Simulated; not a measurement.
Single-point calculation, with input and output: SiH4O4

SiH4O4 (molecule in a box, 9 atoms in the cell), computed with DFT PBE+D3(BJ), scalar-relativistic, plane waves, PAW, no spin polarisation.

The structure derives from an entry of the Crystallography Open Database. It belongs to a series of runs on one base structure; here: the molecular layer at its places in the relaxed adsorbed structure. Figures and captions count atoms from 1; the log counts them from 0 in places.

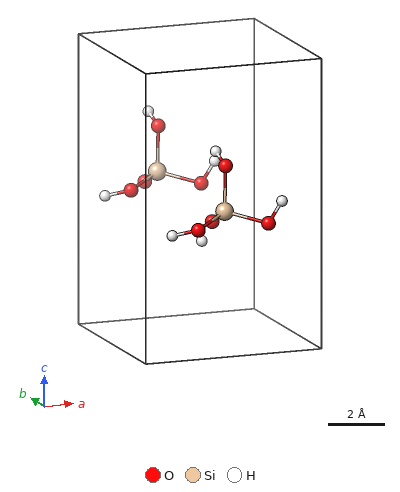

Fig. 1: The structure (ball-and-stick view of the cell of the calculation, with the vacuum cut short, seen slightly off an axis).

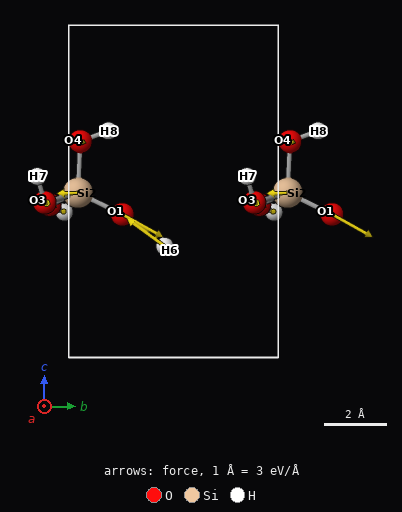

Fig. 2: Forces on the atoms as yellow arrows (ball-and-stick view of the cell of the calculation, with the vacuum cut short, along the a axis; atoms are numbered from 1 in the order of the input); the smallest are left out. The largest act on O1 (4.64 eV/Å); H6 (4.63 eV/Å); Si2 (2.16 eV/Å). The geometry is not a stationary point of this energy.

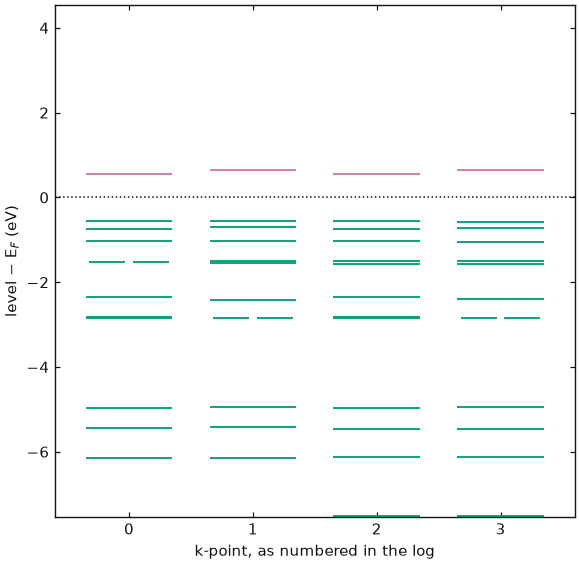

Fig. 3: Kohn–Sham levels near the Fermi level (dotted) at the few k-points that the log prints; levels within 0.02 eV of each other stand side by side. Among these points the highest filled and lowest empty levels are 1.10 eV apart, which is the gap on the mesh.

These pictures come from the run below.

## Input
```yaml
crystal:
  lattice:
    - [6.7646985745, 0.0, 0.0]
    - [0.0, 6.7646985745, 0.0]
    - [0.0, 0.0, 25.5913642347]
  atoms:
    - { symbol: O, position: [0.4757434227, 0.2564506077, 0.5755469117] }
    - { symbol: Si, position: [0.4657123045, 0.044728732, 0.6026471348] }
    - { symbol: O, position: [0.6546307269, -0.1145529229, 0.590593485] }
    - { symbol: O, position: [0.4755254685, 0.056209117, 0.6675519632] }
    - { symbol: O, position: [0.2641400913, -0.0910511455, 0.5877629292] }
    - { symbol: H, position: [0.4946429965, 0.4585455127, 0.5354297328] }
    - { symbol: H, position: [0.7184089575, -0.1486389491, 0.6233835251] }
    - { symbol: H, position: [0.4705419334, 0.189867189, 0.6808954263] }
    - { symbol: H, position: [0.1431387521, -0.0202161558, 0.5782893206] }
basis:
  ecutwfc: 420
kpoints:
  mp_grid: { grid: [2, 2, 1] }
hamiltonian:
  xc: pbe
  dispersion: d3bj
scf:
  occupations: { method: gaussian, width: 0.05 }
output:
  forces: true
  eigenvalues: true
  write_density: true
  volumetric_format: npy
efield:
  axis: 3
  dipole_correction: true
  ramp_width: 0.04
```

Command:
```bash
dft run input.yaml --threads 4 --pin off --max-ram 10240MiB --backend cpu --events-out ev --progress --plain --runs-dir out
```

## What the program printed
```
Engine: dft, aarch64-unknown-linux-gnu
Pseudopotentials: kind: paw
Pseudopotential: O, paw, valence charge 6, recommended cutoff 420 eV (normal), O.paw
Pseudopotential: Si, paw, valence charge 4, recommended cutoff 420 eV (normal), Si.paw
Pseudopotential: H, paw, valence charge 1, recommended cutoff 420 eV (normal), H.paw
Functional definition: PBE
  parameter kappa = 0.804
  parameter beta = 0.06672455060314922
  exchange = pbe_x(kappa = kappa, mu = beta*pi^2/3)
  correlation = pbe_c(beta = beta)
Crystal: 9 atoms, lattice volume = 1171.090 Å³
Basis set: ecut = 420 eV, 22853 PW (Γ), exchange–correlation on 96×96×360 points (8 copies of the dense FFT grid, shifted against one another)
Bands: 25, of which v1, the nominal top of the filled ones, is band 16 counted from 1 (15 counted from 0)
Symmetry: 1 space group operations
Space group: P1 (ITA 1), of the structure as read, at distance tolerance 1.1e-4 Å
k-points: 4
Non-local potential: O, projectors of the file, l = 0: 2, l = 1: 2, l = 2: 1
Non-local potential: Si, projectors of the file, l = 0: 2, l = 1: 2, l = 2: 2
Non-local potential: H, projectors of the file, l = 0: 2, l = 1: 1
PAW form: soft (Blöchl's): semilocal exchange-correlation on the pseudo side does not see the compensation charge
PAW one-centre angular grid: O, 110 points (default); XC on 64 Gauss nodes
PAW one-centre angular grid: Si, 110 points (default); XC on 64 Gauss nodes
PAW one-centre angular grid: H, 110 points (default); XC on 64 Gauss nodes
Initial density: superposition of atomic densities (neutral atoms: chi_scale 0, normalization atom), corrected by the library's trained network
Initial wavefunctions: pseudopotential atomic-orbital guess
Functional: x = pbe(κ = 0.804, μ = 0.2195149727645171), c = pbe(β = 0.06672455060314922)
SCF iter   1: F=—  HF=-2968.192088 eV  |F-HF|=—  |Δ(HF+E_count)|=         —  Δρ=3.95e-3  dr2=4.17e-1  ethr=1.77e-3  p=0.078 e·Å  D=1.20e-2 V/Å  ΔV_dip=-0.31 eV  dr2_dipole=1.71e-2  V_vac-E_F(+/−)=5.68/5.99 eV  ⟨swp⟩=8.0  Hψ=656  notcnv=0  defer=5
efield: sawtooth ramp at fractional position 0.0882 (placed from the atoms, in the widest stretch of the axis that holds none; the zero of the levels goes with the place), width 0.0400; the density the first Hamiltonian is built on has a dipole p = 0.078 e·Å; the dipole correction subtracts the counter field D = 1.20e-2 V/Å, which shifts the + side's vacuum level by -0.31 eV against the − side's; the planar-averaged density in the ramp window peaks in size at 1.1e-7 e/Å³
preconditioner: auto → Resta (q_TF=auto, 1.497 Å⁻¹)  ε∞=1.3  [insulator: Δε(μ)=1.903 eV  Ē_g=9.411 eV  σ=0.050 eV  W_gap=1.00  n_scr=68 (ndim 8)  ℏωp=5.3 eV  f_vac=0.866  D(μ)=0.00/eV (n_scr^D=0)  ε∞_Penn≈1.3  vacuum switching on, ρ_ref=6.4e-3 e/Å³]
SCF iter   2: F=—  HF=-2968.090839 eV  |F-HF|=—  |Δ(HF+E_count)|=   1.01e-1  Δρ=3.51e-3  dr2=1.20e-1  ethr=1.30e-3  p=-0.128 e·Å  D=-1.98e-2 V/Å  ΔV_dip=0.51 eV  dr2_dipole=9.26e-4  V_vac-E_F(+/−)=6.39/5.88 eV  ⟨swp⟩=3.5  Hψ=217  notcnv=0  defer=11
SCF iter   3: F=—  HF=-2968.080415 eV  |F-HF|=—  |Δ(HF+E_count)|=   1.04e-2  Δρ=1.85e-3  dr2=4.46e-2  ethr=3.74e-4  p=-0.091 e·Å  D=-1.40e-2 V/Å  ΔV_dip=0.36 eV  dr2_dipole=6.19e-4  V_vac-E_F(+/−)=6.44/6.08 eV  ⟨swp⟩=2.8  Hψ=168  notcnv=0  defer=11
SCF iter   4: F=—  HF=-2968.077021 eV  |F-HF|=—  |Δ(HF+E_count)|=   3.39e-3  Δρ=6.39e-4  dr2=5.34e-3  ethr=1.39e-4  p=-0.104 e·Å  D=-1.60e-2 V/Å  ΔV_dip=0.41 eV  dr2_dipole=1.28e-4  V_vac-E_F(+/−)=6.47/6.06 eV  ⟨swp⟩=2.8  Hψ=156  notcnv=0  defer=11
SCF iter   5: F=—  HF=-2968.077949 eV  |F-HF|=—  |Δ(HF+E_count)|=   9.29e-4  Δρ=2.37e-4  dr2=6.57e-4  ethr=1.67e-5  p=-0.116 e·Å  D=-1.79e-2 V/Å  ΔV_dip=0.46 eV  dr2_dipole=9.35e-6  V_vac-E_F(+/−)=6.52/6.06 eV  ⟨swp⟩=2.8  Hψ=172  notcnv=0  defer=11
SCF iter   6: F=—  HF=-2968.078337 eV  |F-HF|=—  |Δ(HF+E_count)|=   3.87e-4  Δρ=6.62e-5  dr2=3.55e-5  ethr=2.05e-6  p=-0.121 e·Å  D=-1.87e-2 V/Å  ΔV_dip=0.48 eV  dr2_dipole=1.58e-7  V_vac-E_F(+/−)=6.54/6.06 eV  ⟨swp⟩=2.8  Hψ=200  notcnv=0  defer=11
SCF iter   7: F=—  HF=-2968.078238 eV  |F-HF|=—  |Δ(HF+E_count)|=   9.80e-5  Δρ=2.08e-5  dr2=5.44e-6  ethr=1.11e-7  p=-0.122 e·Å  D=-1.88e-2 V/Å  ΔV_dip=0.48 eV  dr2_dipole=7.29e-8  V_vac-E_F(+/−)=6.55/6.06 eV  ⟨swp⟩=2.0  Hψ=141  notcnv=0  defer=11
SCF iter   8: F=—  HF=-2968.078240 eV  |F-HF|=—  |Δ(HF+E_count)|=   1.85e-6  Δρ=9.58e-6  dr2=8.31e-7  ethr=1.70e-8  p=-0.122 e·Å  D=-1.89e-2 V/Å  ΔV_dip=0.48 eV  dr2_dipole=7.37e-9  V_vac-E_F(+/−)=6.55/6.06 eV  ⟨swp⟩=2.0  Hψ=150  notcnv=0  defer=11
SCF iter   9: F=-2968.078240 eV  HF=-2968.078240 eV  |F-HF|=7.27e-8  |Δ(HF+E_count)|=   8.48e-8  Δρ=2.54e-6  dr2=3.56e-8  ethr=3.13e-10  p=-0.122 e·Å  D=-1.89e-2 V/Å  ΔV_dip=0.48 eV  dr2_dipole=8.47e-12  V_vac-E_F(+/−)=6.55/6.06 eV  ⟨swp⟩=18.5  Hψ=812  notcnv=0
SCF 1 converged in 9 iterations: F = -2968.078240 eV  dr2 = 3.56e-8
  greatest PAW one-centre occupation: 0.867 electrons in one spin orbital (limit 2), on the O atom at site 3 (counted from 0), in its partial waves of l = 0
SCF converged after 9 iterations
Free energy (F): -2968.078240 eV
Harris-Foulkes:  -2968.078240 eV  (|F-HF|=7.27e-8)
Internal energy: -2968.078240 eV  (E = F + TS)
E sigma→0 (E₀):  -2968.078240 eV
Fermi energy:    -5.814568 eV
Dipole field:    D = -0.018877 V/Å  (p = -0.122171 e·Å, saw-weighted, corrected)
Work function:   Φ+ = 6.5475 eV   Φ− = 6.0644 eV
Levels:          The Fermi level and band energies are counted from a zero that moves with the ramp; work functions are not
--- Per-component energies (eV) ---
  E_band       = -405.485468
  E_kinetic    = 791.930062
  E_local      = -9881.024890  (includes V_loc(G=0)·N_el)
  E_nonlocal   = 221.899119
  E_hartree    = 4536.709475
  E_xc         = -380.902721
  E_vxc        = -462.502609  (∫ρ·V_xc dr)
  E_paw        = -1148.244184  (= ΣΔE_a)
  E_vpaw       = -149.161885  (= ΣTr[D̂ρ^β])
  E_aug_tail   = 0.005687  (compensation charges beyond the density's cutoff)
  E_efield     = 0.001153  (sawtooth field / dipole correction)
  E_vefield    = -0.047880  (∫n·V_field dr)
  E_ewald      = 2891.741974
  E_disp       = -0.193916  (pairwise vdW)
  E_smearing   = -0.000000  (= −TS)
  E_closure    = 0.000000  (closes the sum)
  Σ components = -2968.078240   (vs F -2968.078240, Δ=0.00e0)
--- Forces (eV/Å), atoms counted from 1 ---
  atom   1  O      0.22734006     4.04769074    -2.25321302
  atom   2  Si     0.01654360    -2.16325088    -0.05239176
  atom   3  O     -0.60443563     0.59080022    -0.19176409
  atom   4  O     -0.06233828     0.60018976    -0.16059883
  atom   5  O      0.24820067     0.73703438    -0.28117769
  atom   6  H     -0.28069701    -3.74045001     2.72241753
  atom   7  H     -0.02074153     0.02859160    -0.10748163
  atom   8  H     -0.00547505     0.05471937     0.17750528
  atom   9  H      0.48159694    -0.15552470     0.14662638
  max |Σ_I F_I| component: 2.00e-4 eV/Å
--- Band table (eV) ---
  k-point 0: bands = ["-24.8370", "-23.9601", "-23.8159", "-22.8245", "-13.3687", "-11.9555", "-11.2598", "-10.7821", "-8.6538", "-8.6257", "-8.1667", "-7.3401", "-7.3319", "-6.8406", "-6.5508", "-6.3634", "-5.2657", "-0.8336", "0.1090", "0.4566", "0.8521", "1.0275", "1.6709", "1.8158", "2.0890"]
  k-point 1: bands = ["-24.8364", "-23.9600", "-23.8160", "-22.8257", "-13.3695", "-11.9594", "-11.2420", "-10.7598", "-8.6664", "-8.6519", "-8.2282", "-7.3510", "-7.3127", "-6.8530", "-6.5230", "-6.3829", "-5.1649", "-0.4301", "0.3557", "0.8064", "0.9805", "1.2316", "1.3751", "1.6271", "1.7941"]
  k-point 2: bands = ["-24.8341", "-23.9556", "-23.8253", "-22.8240", "-13.3400", "-11.9438", "-11.2837", "-10.7906", "-8.6623", "-8.6269", "-8.1618", "-7.3943", "-7.3219", "-6.8497", "-6.5608", "-6.3751", "-5.2564", "-0.0280", "0.0296", "0.8663", "0.9432", "1.2596", "1.3579", "1.6512", "1.7916"]
  k-point 3: bands = ["-24.8335", "-23.9555", "-23.8254", "-22.8252", "-13.3409", "-11.9481", "-11.2677", "-10.7660", "-8.6702", "-8.6573", "-8.2224", "-7.3901", "-7.3194", "-6.8616", "-6.5305", "-6.3928", "-5.1621", "0.4463", "0.5225", "0.8132", "1.0918", "1.6049", "1.6896", "1.7274", "1.9081"]
```

## Results in brief

| quantity | value |
| --- | --- |
| outcome | converged |
| electrons treated | 32 |
| free energy | −2968.0782 eV |
| Fermi energy | −5.815 eV |
| gap on the k-point mesh | 1.10 eV |
| largest force (length of the vector) | 4.638 eV/Å |
| hardware | 4 threads of Arm Neoverse V1, 24 GiB of memory available, shared host |
| wall time | 6.2 s (CPU time 18 s) |
| peak memory | 1.1 GiB |
